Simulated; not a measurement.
## Sn_Ga in GaN (P6_3mc), charge 0

How does the lattice of GaN (P6_3mc) respond to Sn_Ga at charge 0, and which states lie at the filling edge? The model is a cell of 72 host atoms with 1 Ga taken out and 1 Sn put in.

Main program and level: unnamed code; plane-wave PAW DFT, r2SCAN; relaxation and single points of a defect supercell.

### Step 1. Starting point

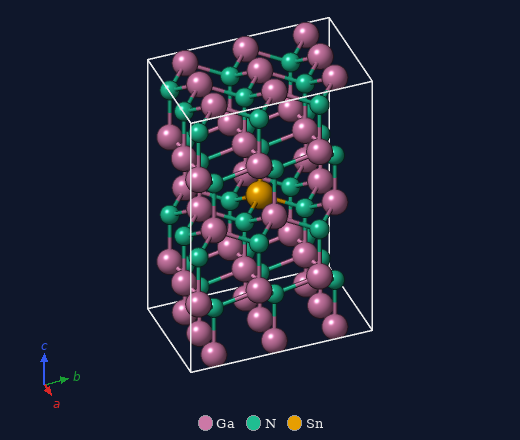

Start, viewed slightly off an axis; gallium pink, nitrogen teal, tin orange. Some periodic images of atoms are drawn too.

The cell holds 72 atoms: 35 Ga, 36 N and 1 Sn. Its edges and angles: a = 9.550 Å, b = 9.550 Å, c = 10.368 Å, α = 90.0°, β = 90.0°, γ = 120.0°. It derives from GaN (space group P6_3mc). Nearest the centre at fractional (0.444, 0.556, 0.500): Sn34 at 0.00 Å, N11 at 1.95 Å, N43 at 1.95 Å, N35 at 1.95 Å, N40 at 1.95 Å, Ga9 at 3.18 Å, Ga13 at 3.18 Å, Ga41 at 3.18 Å.

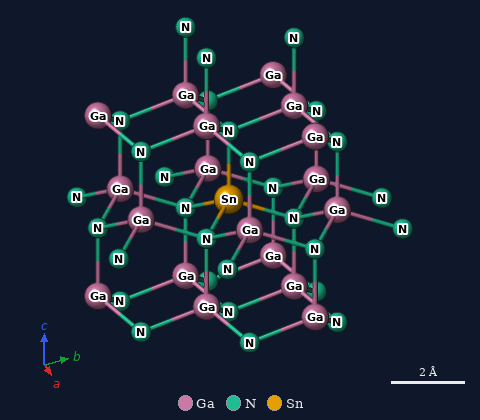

The atoms within 5 Å of the centre.

Structure file:

```xyz
72
Lattice="9.5498 0.0000 0.0000 -4.7749 8.2704 0.0000 0.0000 0.0000 10.3677" Properties=species:S:1:pos:R:3 pbc="T T T"
Ga    1.5916    0.9189    2.5873
Ga    0.0000    1.8379    5.1792
N     1.5916    0.9189    4.5405
N     0.0000    1.8379    1.9486
Ga    1.5916    0.9189    7.7711
Ga    0.0000    1.8379   10.3630
N     1.5916    0.9189    9.7243
N     0.0000    1.8379    7.1324
Ga    0.0000    3.6757    2.5873
Ga   -1.5916    4.5947    5.1792
N     0.0000    3.6757    4.5405
N    -1.5916    4.5947    1.9486
Ga    0.0000    3.6757    7.7711
Ga   -1.5916    4.5947   10.3630
N     0.0000    3.6757    9.7243
N    -1.5916    4.5947    7.1324
Ga   -1.5916    6.4325    2.5873
Ga   -3.1833    7.3515    5.1792
N    -1.5916    6.4325    4.5405
N    -3.1833    7.3515    1.9486
Ga   -1.5916    6.4325    7.7711
Ga   -3.1833    7.3515   10.3630
N    -1.5916    6.4325    9.7243
N    -3.1833    7.3515    7.1324
Ga    4.7749    0.9189    2.5873
Ga    3.1833    1.8379    5.1792
N     4.7749    0.9189    4.5405
N     3.1833    1.8379    1.9486
Ga    4.7749    0.9189    7.7711
Ga    3.1833    1.8379   10.3630
N     4.7749    0.9189    9.7243
N     3.1833    1.8379    7.1324
Ga    3.1833    3.6757    2.5873
Sn    1.5916    4.5947    5.1792
N     3.1833    3.6757    4.5405
N     1.5916    4.5947    1.9486
Ga    3.1833    3.6757    7.7711
Ga    1.5916    4.5947   10.3630
N     3.1833    3.6757    9.7243
N     1.5916    4.5947    7.1324
Ga    1.5916    6.4325    2.5873
Ga    0.0000    7.3515    5.1792
N     1.5916    6.4325    4.5405
N     0.0000    7.3515    1.9486
Ga    1.5916    6.4325    7.7711
Ga    0.0000    7.3515   10.3630
N     1.5916    6.4325    9.7243
N     0.0000    7.3515    7.1324
Ga    7.9582    0.9189    2.5873
Ga    6.3665    1.8379    5.1792
N     7.9582    0.9189    4.5405
N     6.3665    1.8379    1.9486
Ga    7.9582    0.9189    7.7711
Ga    6.3665    1.8379   10.3630
N     7.9582    0.9189    9.7243
N     6.3665    1.8379    7.1324
Ga    6.3665    3.6757    2.5873
Ga    4.7749    4.5947    5.1792
N     6.3665    3.6757    4.5405
N     4.7749    4.5947    1.9486
Ga    6.3665    3.6757    7.7711
Ga    4.7749    4.5947   10.3630
N     6.3665    3.6757    9.7243
N     4.7749    4.5947    7.1324
Ga    4.7749    6.4325    2.5873
Ga    3.1833    7.3515    5.1792
N     4.7749    6.4325    4.5405
N     3.1833    7.3515    1.9486
Ga    4.7749    6.4325    7.7711
Ga    3.1833    7.3515   10.3630
N     4.7749    6.4325    9.7243
N     3.1833    7.3515    7.1324
```

Known beforehand: the electronic dielectric constant, (5.83, 5.83, 6.02), and the static one, (10.10, 10.10, 11.19), computed on the host (DFPT, PBEsol, on the r2SCAN cell), and a cell off the functional's own equilibrium shifts the ionic part.

The cell's shortest repeat is 9.5 Å.

The total moment is held at 1 μB.

### Step 2. Relaxing the atoms, r2SCAN

Random displacements of about 0.05 Å break the site symmetry at the start, so that the relaxation can reach a distorted minimum if there is one. Forces are taken at one point at (¼, ¼, ¼). The electron count is odd, so at least one spin is unpaired; this run locks the moment at 1 μB.

The input, q0_M1.relax/input.yaml:

```yaml
crystal:
  lattice:
    - [3.18327254, 0.0, 0.0]
    - [-1.59163627, 2.75679489, 0.0]
    - [0.0, 0.0, 5.18383161]
  atoms:
    - { symbol: Ga, position: [0.66666667, 0.33333333, 0.49910624] }
    - { symbol: Ga, position: [0.33333333, 0.66666667, 0.99910624] }
    - { symbol: "N", position: [0.66666667, 0.33333333, 0.87589376] }
    - { symbol: "N", position: [0.33333333, 0.66666667, 0.37589376] }
  supercell: [3, 3, 2]
  defects: [{ substitution: { at: 33, symbol: Sn } }]
basis:
  ecutwfc: 500
  xc_grid: 2
hamiltonian:
  xc: r2scan
  pseudopotentials: { kind: paw, paw: { folder: soft_1 } }
kpoints:
  mp_grid: { grid: [1, 1, 1], shift: [0.25, 0.25, 0.25] }
magnetization:
  spin_polarized: true
  initial_magnetization: 1
  spin_locking: { lock_magnetization: hard }
scf:
  occupations: { method: fixed }
  max_iter: 80
output:
  forces: true
  charged_corrections: { epsilon: [5.83, 5.83, 6.02], static_epsilon: [10.1, 10.1, 11.19] }
relax:
  f_tol: 0.02
  max_steps: 80
  random_displacement: { amplitude: 0.05, seed: 2943 }
checkpoint:
  write: "../q0_M1.relax.run"
  compress: false
  write_wavefunctions: true
  write_every: 100000
```

Run with:

```
$ dft run input.yaml --threads 8 --pin off --max-ram 15073MiB --backend cpu --events-out ev --progress --plain --runs-dir out
```

Numbers of over 12 decimals in the logs are rounded to 6 here.

What it wrote:

```text
[... repeated set-up lines and file paths are left out, and long positions are rounded to six places ...]
Warning: This run holds its total moment fixed (magnetization.spin_locking.lock_magnetization: hard) and mixes its density by anderson or broyden (scf.mixing.algorithm, typed or taken by auto). [...]
Engine: dft, aarch64-unknown-linux-gnu
Pseudopotentials: kind: paw
Pseudopotential: Ga, paw, valence charge 13, recommended cutoff 500 eV (meta_gga), soft_1/Ga.paw
Pseudopotential: N, paw, valence charge 5, recommended cutoff 500 eV (meta_gga), soft_1/N.paw
Pseudopotential: Sn, paw, valence charge 14, recommended cutoff 500 eV (meta_gga), soft_1/Sn.paw
Functional definition: r2SCAN
  parameter k0 = 0.174
  parameter k1 = 0.065
  parameter a1 = 4.9479
  exchange = r2scan_x(k0 = k0, k1 = k1, a1 = a1)
  correlation = r2scan_c
Crystal: 72 atoms, lattice volume = 818.845 Å³
Basis set: ecut = 500 eV, 20899 PW (Γ), exchange–correlation on 144×144×160 points (8 copies of the dense FFT grid, shifted against one another)
Bands: 397, of which v1, the nominal top of the filled ones, is band 325 counted from 1 (324 counted from 0)
Symmetry: 1 space group operations
k-points: 1
Non-local potential: Ga, projectors of the file, l = 0: 2, l = 1: 2, l = 2: 3, l = 3: 1
Non-local potential: N, projectors of the file, l = 0: 2, l = 1: 2, l = 2: 1
Non-local potential: Sn, projectors of the file, l = 0: 2, l = 1: 2, l = 2: 2, l = 3: 1
PAW form: soft (Blöchl's): semilocal exchange-correlation on the pseudo side does not see the compensation charge
PAW frozen core: Ga, regenerated for the run's functional (the file was generated under x = pbe(κ = 0.804, μ = 0.219515), c = pbe(β = 0.066725))
PAW frozen core: N, regenerated for the run's functional (the file was generated under x = pbe(κ = 0.804, μ = 0.219515), c = pbe(β = 0.066725))
PAW frozen core: Sn, regenerated for the run's functional (the file was generated under x = pbe(κ = 0.804, μ = 0.219515), c = pbe(β = 0.066725))
PAW one-centre angular grid: Ga, 590 points (default); XC on 160 Gauss nodes
PAW one-centre angular grid: N, 302 points (default); XC on 160 Gauss nodes
PAW one-centre angular grid: Sn, 590 points (default); XC on 160 Gauss nodes
Initial density: superposition of atomic densities (chi_scale 0.1, normalization cell, long waves kept (reshape's long-wave potential 0.04 eV rms))
Starting moments: Σ|m| = 1 μB on 72 of 72 sites
Initial wavefunctions: pseudopotential atomic-orbital guess
Functional: x = r2scan, c = r2scan; τ floored in thin density (d = 2e-4 eV/Å³)
SCF iter   1: F=—  HF=-152611.545275 eV  |F-HF|=—  |Δ(HF+E_count)|=         —  Δρ=5.86e-2 (↑5.70e-2 ↓5.86e-2)  dr2=9.10e1  dr2_τ=2.64e0  dr2_m=2.07e-2  M=1.000 μB ∫|m|=1.032 μB  β_m=1.20  ethr=3.10e-3  ⟨swp⟩=5.0  Hψ=2107  notcnv=0  defer=138
preconditioner: auto → Resta (q_TF=auto, 2.625 Å⁻¹)  ε∞=4.4  [insulator: Δε(μ)=0.824 eV  Ē_g=18.014 eV  n_scr=236 (ndim 8)  ℏωp=33.1 eV  f_vac=0.000  ε∞_Penn≈4.4]
spin=Collinear: Resta preconditioning applied to the charge; magnetization (m = ρ↑ − ρ↓) channel mixes plain (no charge-response kernel on spin).
SCF iter   2: F=—  HF=-152596.339047 eV  |F-HF|=—  |Δ(HF+E_count)|=    1.52e1  Δρ=3.68e-2 (↑3.68e-2 ↓3.64e-2)  dr2=3.22e1  dr2_τ=1.32e-1  dr2_m=1.10e-3  M=1.000 μB ∫|m|=1.093 μB  β_m=1.20  ethr=3.10e-3  ⟨swp⟩=2.0  Hψ=1502  notcnv=0  defer=130  κ⁻¹=1.0e0(r=1)
SCF iter   3: F=—  HF=-152593.680678 eV  |F-HF|=—  |Δ(HF+E_count)|=    2.66e0  Δρ=1.69e-2 (↑1.66e-2 ↓1.69e-2)  dr2=5.04e0  dr2_τ=2.98e-2  dr2_m=9.63e-4  M=1.000 μB ∫|m|=1.130 μB  β_m=1.20  ethr=3.10e-3  ⟨swp⟩=2.5  Hψ=1306  notcnv=0  defer=136  κ⁻¹=7.5e-2(r=2)
SCF iter   4: F=—  HF=-152593.651220 eV  |F-HF|=—  |Δ(HF+E_count)|=   2.95e-2  Δρ=9.43e-3 (↑9.43e-3 ↓9.26e-3)  dr2=1.60e0  dr2_τ=1.53e-2  dr2_m=2.25e-4  M=1.000 μB ∫|m|=1.123 μB  β_m=1.20  ethr=7.77e-4  ⟨swp⟩=2.0  Hψ=872  notcnv=0  defer=141  κ⁻¹=9.8e-3(r=3)
SCF iter   5: F=—  HF=-152593.557778 eV  |F-HF|=—  |Δ(HF+E_count)|=   9.34e-2  Δρ=2.36e-3 (↑2.36e-3 ↓2.04e-3)  dr2=7.76e-2  dr2_τ=5.64e-4  dr2_m=4.30e-4  M=1.000 μB ∫|m|=1.114 μB  β_m=1.20  ethr=2.46e-4  ⟨swp⟩=3.0  Hψ=1313  notcnv=0  defer=141  κ⁻¹=1.6e-4(r=4)
SCF iter   6: F=—  HF=-152593.603457 eV  |F-HF|=—  |Δ(HF+E_count)|=   4.57e-2  Δρ=1.65e-3 (↑1.29e-3 ↓1.65e-3)  dr2=3.13e-2  dr2_τ=1.69e-4  dr2_m=4.09e-4  M=1.000 μB ∫|m|=1.126 μB  β_m=1.20  ethr=1.20e-5  ⟨swp⟩=3.0  Hψ=1298  notcnv=0  defer=141  κ⁻¹=1.5e-4(r=5)
SCF iter   7: F=—  HF=-152593.623582 eV  |F-HF|=—  |Δ(HF+E_count)|=   2.01e-2  Δρ=3.84e-4 (↑3.84e-4 ↓3.70e-4)  dr2=3.01e-3  dr2_τ=1.72e-5  dr2_m=2.06e-5  M=1.000 μB ∫|m|=1.126 μB  β_m=1.20  ethr=4.82e-6  ⟨swp⟩=2.0  Hψ=1299  notcnv=0  defer=141  κ⁻¹=1.9e-5(r=6)
SCF iter   8: F=—  HF=-152593.623777 eV  |F-HF|=—  |Δ(HF+E_count)|=   1.95e-4  Δρ=1.49e-4 (↑1.49e-4 ↓1.47e-4)  dr2=3.34e-4  dr2_τ=8.53e-6  dr2_m=4.76e-6  M=1.000 μB ∫|m|=1.118 μB  β_m=1.20  ethr=4.65e-7  ⟨swp⟩=2.0  Hψ=1442  notcnv=0  defer=141  κ⁻¹=8.6e-6(r=7)
SCF iter   9: F=—  HF=-152593.624159 eV  |F-HF|=—  |Δ(HF+E_count)|=   3.82e-4  Δρ=9.49e-5 (↑8.93e-5 ↓9.49e-5)  dr2=1.30e-4  dr2_τ=1.33e-6  dr2_m=1.28e-6  M=1.000 μB ∫|m|=1.119 μB  β_m=1.20  ethr=5.15e-8  ⟨swp⟩=2.0  Hψ=1250  notcnv=0  defer=141  κ⁻¹=8.7e-7(r=8)
SCF iter  10: F=—  HF=-152593.624529 eV  |F-HF|=—  |Δ(HF+E_count)|=   3.70e-4  Δρ=4.37e-5 (↑4.37e-5 ↓3.90e-5)  dr2=2.24e-5  dr2_τ=2.41e-7  dr2_m=2.10e-7  M=1.000 μB ∫|m|=1.121 μB  β_m=1.20  ethr=2.01e-8  ⟨swp⟩=2.0  Hψ=1309  notcnv=0  defer=141  κ⁻¹=3.8e-7(r=8)
SCF iter  11: F=—  HF=-152593.624590 eV  |F-HF|=—  |Δ(HF+E_count)|=   6.13e-5  Δρ=2.57e-5 (↑2.51e-5 ↓2.57e-5)  dr2=1.00e-5  dr2_τ=6.53e-8  dr2_m=4.25e-8  M=1.000 μB ∫|m|=1.120 μB  β_m=1.20  ethr=1.54e-9  ⟨swp⟩=3.0  Hψ=2095  notcnv=0  κ⁻¹=5.3e-7(r=8)
SCF iter  12: F=—  HF=-152593.624599 eV  |F-HF|=—  |Δ(HF+E_count)|=   8.74e-6  Δρ=1.11e-5 (↑1.11e-5 ↓1.01e-5)  dr2=1.87e-6  dr2_τ=2.16e-8  dr2_m=8.79e-8  M=1.000 μB ∫|m|=1.120 μB  β_m=1.20  ethr=1.54e-9  ⟨swp⟩=3.0  Hψ=2073  notcnv=0  κ⁻¹=5.0e-7(r=8)
SCF iter  13: F=-152593.624600 eV  HF=-152593.624600 eV  |F-HF|=3.38e-7  |Δ(HF+E_count)|=   1.04e-6  Δρ=3.43e-6 (↑3.43e-6 ↓2.82e-6)  dr2=1.33e-7  dr2_τ=1.17e-9  dr2_m=7.99e-9  M=1.000 μB ∫|m|=1.120 μB  ethr=2.88e-10  ⟨swp⟩=3.0  Hψ=1936  notcnv=0
SCF 1 converged in 13 iterations: F = -152593.624600 eV  dr2 = 1.33e-7
  greatest PAW one-centre occupation: 0.994 electrons in one spin orbital (limit 2), on the Ga atom at site 21 (counted from 0), in its partial waves of l = 2
[...]
relax step   4: F+E_penalty+E_count = -152596.31801946 eV  Δ(F+E_penalty+E_count) = -2.412e-2 eV  max|allowed force component| = 1.429e-1 eV/Å  Δτ_max = 0.0450 Å  (8 SCF iters, dr2 threshold 9.36e-6 eV, accepted)
relax step   5: F+E_penalty+E_count = -152596.32104268 eV  Δ(F+E_penalty+E_count) = -3.023e-3 eV  max|allowed force component| = 2.719e-2 eV/Å  Δτ_max = 0.0268 Å  (8 SCF iters, dr2 threshold 1.73e-6 eV, accepted)
SCF iter   1: F=—  HF=-152596.320437 eV  |F-HF|=—  |Δ(HF+E_count)|=         —  Δρ=1.57e-4 (↑1.57e-4 ↓1.57e-4)  dr2=2.94e-4  dr2_τ=1.83e-4  dr2_m=1.02e-5  M=1.000 μB ∫|m|=1.133 μB  β_m=1.20  ethr=4.34e-7  ⟨swp⟩=4.5  Hψ=1802  notcnv=0  defer=141
SCF iter   2: F=—  HF=-152596.320723 eV  |F-HF|=—  |Δ(HF+E_count)|=   2.86e-4  Δρ=1.11e-4 (↑1.11e-4 ↓1.08e-4)  dr2=1.43e-4  dr2_τ=4.66e-7  dr2_m=2.09e-7  M=1.000 μB ∫|m|=1.133 μB  β_m=1.20  ethr=4.52e-8  ⟨swp⟩=2.0  Hψ=1509  notcnv=0  defer=134  κ⁻¹=1.0e0(r=1)
SCF iter   3: F=—  HF=-152596.320699 eV  |F-HF|=—  |Δ(HF+E_count)|=   2.44e-5  Δρ=6.00e-5 (↑5.87e-5 ↓6.00e-5)  dr2=4.32e-5  dr2_τ=2.37e-7  dr2_m=4.83e-8  M=1.000 μB ∫|m|=1.133 μB  β_m=1.20  ethr=2.20e-8  ⟨swp⟩=2.5  Hψ=1260  notcnv=0  defer=134  κ⁻¹=1.4e-1(r=2)
SCF iter   4: F=—  HF=-152596.321227 eV  |F-HF|=—  |Δ(HF+E_count)|=   5.28e-4  Δρ=1.56e-5 (↑1.56e-5 ↓1.51e-5)  dr2=6.66e-6  dr2_τ=3.65e-8  dr2_m=2.35e-8  M=1.000 μB ∫|m|=1.133 μB  β_m=1.20  ethr=6.65e-9  ⟨swp⟩=2.0  Hψ=1307  notcnv=0  defer=134  κ⁻¹=8.4e-3(r=3)
SCF iter   5: F=—  HF=-152596.321229 eV  |F-HF|=—  |Δ(HF+E_count)|=   2.30e-6  Δρ=7.44e-6 (↑7.44e-6 ↓6.87e-6)  dr2=1.70e-6  dr2_τ=8.09e-9  dr2_m=1.53e-8  M=1.000 μB ∫|m|=1.133 μB  β_m=1.20  ethr=1.03e-9  ⟨swp⟩=2.0  Hψ=1307  notcnv=0  defer=134  κ⁻¹=2.5e-3(r=4)
SCF iter   6: F=—  HF=-152596.321230 eV  |F-HF|=—  |Δ(HF+E_count)|=   5.39e-7  Δρ=5.13e-6 (↑5.02e-6 ↓5.13e-6)  dr2=7.17e-7  dr2_τ=2.85e-9  dr2_m=3.21e-9  M=1.000 μB ∫|m|=1.133 μB  β_m=1.20  ethr=2.63e-10  ⟨swp⟩=2.0  Hψ=1252  notcnv=0  defer=134  κ⁻¹=6.1e-4(r=5)
SCF iter   7: F=—  HF=-152596.321230 eV  |F-HF|=—  |Δ(HF+E_count)|=   4.18e-8  Δρ=1.53e-6 (↑1.53e-6 ↓1.47e-6)  dr2=5.82e-8  dr2_τ=5.80e-10  dr2_m=3.61e-9  M=1.000 μB ∫|m|=1.133 μB  β_m=1.20  ethr=1.54e-11  ⟨swp⟩=2.5  Hψ=2385  notcnv=0  κ⁻¹=1.7e-4(r=6)
SCF iter   8: F=-152596.321230 eV  HF=-152596.321230 eV  |F-HF|=2.42e-8  |Δ(HF+E_count)|=   7.83e-9  Δρ=6.81e-7 (↑6.81e-7 ↓6.20e-7)  dr2=1.17e-8  dr2_τ=8.04e-11  dr2_m=2.43e-10  M=1.000 μB ∫|m|=1.133 μB  ethr=8.96e-12  ⟨swp⟩=3.5  Hψ=2060  notcnv=0
SCF 6 converged in 8 iterations: F = -152596.321230 eV  dr2 = 1.17e-8
relax step   6: F+E_penalty+E_count = -152596.32122997 eV  Δ(F+E_penalty+E_count) = -1.873e-4 eV  max|allowed force component| = 1.111e-2 eV/Å  Δτ_max = 0.0029 Å  (8 SCF iters, accepted)
NSCF: frozen V_eff on 1 k-points
the band table was solved once a step of the walk had ended and its energy, with any forces and stress, was formed, with the checks that follow a solve (3004 applications of the Hamiltonian). They found nothing against the state; [...]
iter 1 solved again at ethr=1.81e-12 eV; its pass at ethr=3.10e-3 eV (dr2=1.17e-8 eV) is discarded
SCF iter   1: F=—  HF=-152596.321230 eV  |F-HF|=—  |Δ(HF+E_count)|=         —  Δρ=6.81e-7 (↑6.81e-7 ↓6.20e-7)  dr2=1.17e-8  dr2_τ=8.03e-11  dr2_m=2.43e-10  M=1.000 μB ∫|m|=1.133 μB  β_m=1.20  ethr=1.81e-12  ⟨swp⟩=2.0  Hψ=2825  notcnv=0
SCF iter   2: F=-152596.321230 eV  HF=-152596.321230 eV  |F-HF|=1.35e-8  |Δ(HF+E_count)|=   1.40e-8  Δρ=4.94e-7 (↑4.92e-7 ↓4.94e-7)  dr2=6.82e-9  dr2_τ=3.44e-11  dr2_m=1.87e-11  M=1.000 μB ∫|m|=1.133 μB  ethr=1.80e-12  ⟨swp⟩=2.5  Hψ=1452  notcnv=0
SCF 7 converged in 2 iterations: F = -152596.321230 eV  dr2 = 6.82e-9
NSCF: frozen V_eff on 1 k-points
the band table was solved once a step of the walk had ended and its energy, with any forces and stress, was formed, with the checks that follow a solve (2246 applications of the Hamiltonian). They found nothing against the state; [...]
SCF converged after 2 iterations
Stability not checked: this state was not tested for a lower state beside it, because the mixer in use, unlike msr1, does not test its closes by its own steps (another_mixer; see scf.mixing.algorithm and scf.lower_state_search)
Magnetization: 1.0000 μB (325.0000 up, 324.0000 down)
Absolute magnetization: 1.1263 μB (∫|ρ↑−ρ↓|, with the PAW one-centre terms)
Spin contamination: 0.0024 ħ² per cell (⟨S²⟩ above its minimum at these occupations)
Per-site moments (μB) at R_I (Å): [(0.000237343, 0.800518), (-0.000107923, 0.794736), (0.00934379, 0.801584), [... 69 left out ...]
Free energy (F): -152596.321230 eV
Harris-Foulkes:  -152596.321230 eV  (|F-HF|=1.35e-8)
Internal energy: -152596.321230 eV  (E = F + TS)
E sigma→0 (E₀):  -152596.321230 eV
Fermi energy:    12.896777 (↑ 12.896777, ↓ 9.322632) eV
--- Per-component energies (eV) ---
  E_band       = -497.610201
  E_kinetic    = 8727.323779
  E_local      = -50469.959234  (includes V_loc(G=0)·N_el)
  E_nonlocal   = -1673.617938
  E_hartree    = 31950.119433
  E_xc         = -4234.972362
  E_vxc        = -5077.283676  (∫ρ·V_xc dr)
  E_paw        = -79476.737671  (= ΣΔE_a)
  E_vpaw       = -16181.952511  (= ΣTr[D̂ρ^β])
  E_aug_tail   = 0.000928  (compensation charges beyond the density's cutoff)
  E_vtau       = 277.639922  (kinetic-family band-sum trace: ∫τ·v_τ [+ j·A + Jᵃ·Aᵃ] dr)
  E_ewald      = -57395.291866
  E_core_change = -23.186299  (= ΣΔE_core)
  E_smearing   = -0.000000  (= −TS)
  E_closure    = 0.000000  (closes the sum)
  Σ components = -152596.321230   (vs F -152596.321230, Δ=0.00e0)
--- Forces (eV/Å), atoms counted from 1 ---
  atom   1  Ga    -0.00233799     0.00440873    -0.00109064
  atom   2  Ga    -0.00096801     0.00757805    -0.00494263
  [... 6 atoms left out ...]
  atom   9  Ga     0.00216056    -0.00316896     0.00688013
  [... 1 atom left out ...]
  atom  11  N     -0.00365688     0.00109466     0.00247658
  [... 1 atom left out ...]
  atom  13  Ga     0.00843402     0.00236602    -0.00068280
  [... 19 atoms left out ...]
  atom  33  Ga    -0.00163165    -0.00010516     0.00876895
  atom  34  Sn    -0.00082139    -0.00624778     0.00090993
  atom  35  N      0.00530869    -0.00082186     0.00262394
  [... 4 atoms left out ...]
  atom  40  N      0.00098862     0.00179259    -0.01115992
  atom  41  Ga     0.00277062    -0.00157582     0.00642682
  [... 1 atom left out ...]
  atom  43  N     -0.00096764     0.00436249     0.00292942
  [... 1 atom left out ...]
  atom  45  Ga     0.00157499    -0.00872299     0.00033905
  [... 27 atoms left out ...]
  max |Σ_I F_I| component: 4.24e-3 eV/Å
--- Band table (eV) ---
  k-point 0 ↑: bands = ["-11.3532", "-11.3520", "-11.3161", "-11.1653", [... 389 left out ...] "18.7621", "18.8169", "18.9935", "19.0623"]
  k-point 0 ↓: bands = ["-11.2798", "-11.2771", "-11.2532", "-11.0940", [... 389 left out ...] "18.7939", "18.8462", "19.0144", "19.0891"]
--- Relaxed structure (6 steps of the walk, 6 accepted, 0 SCFs on fresh bases) ---
  F+E_penalty+E_count = -152596.32122997 eV   max|allowed force component| = 1.111e-2 eV/Å
  atoms:
    - { symbol: Ga, position: [0.221947, 0.110414, 0.248614] }
    - { symbol: Ga, position: [0.108214, 0.219383, 0.499120] }
    [... 6 atoms left out ...]
    - { symbol: Ga, position: [0.219106, 0.442611, 0.242995] }
    [... 1 atom left out ...]
    - { symbol: N, position: [0.205967, 0.436354, 0.429969] }
    [... 1 atom left out ...]
    - { symbol: Ga, position: [0.217911, 0.442304, 0.754265] }
    [... 19 atoms left out ...]
    - { symbol: Ga, position: [0.557107, 0.442585, 0.242827] }
    - { symbol: Sn, position: [0.443973, 0.555628, 0.501475] }
    - { symbol: N, position: [0.562942, 0.436716, 0.429732] }
    [... 4 atoms left out ...]
    - { symbol: N, position: [0.443978, 0.555515, 0.708275] }
    - { symbol: Ga, position: [0.557107, 0.780692, 0.243028] }
    [... 1 atom left out ...]
    - { symbol: N, position: [0.563194, 0.793685, 0.429963] }
    [... 1 atom left out ...]
    - { symbol: Ga, position: [0.557304, 0.781733, 0.754263] }
    [... 27 atoms left out ...]
```

Elapsed: 4.3 min, on 8 threads of Arm Neoverse V1, shared host; peak memory 5 GiB; 33 min of CPU time.

[end of part 1 of 2]

[Logs are printed without paths, hosts, clocks, repeated set-up lines and the standing remarks that a program may print on its own settings, such as how far it seeks lower states.]

[Hosts, paths, dates, database ids (printed as entryN), source tags and the programs' standing remarks are cut or masked in the printed files.]

[A defect's name tells the site on which it was built; relaxed atoms can leave that site.]

[For some hosts the program warned that the k-mesh of the response run may be too coarse for force constants and the static dielectric constant; such warnings are not shown here.]
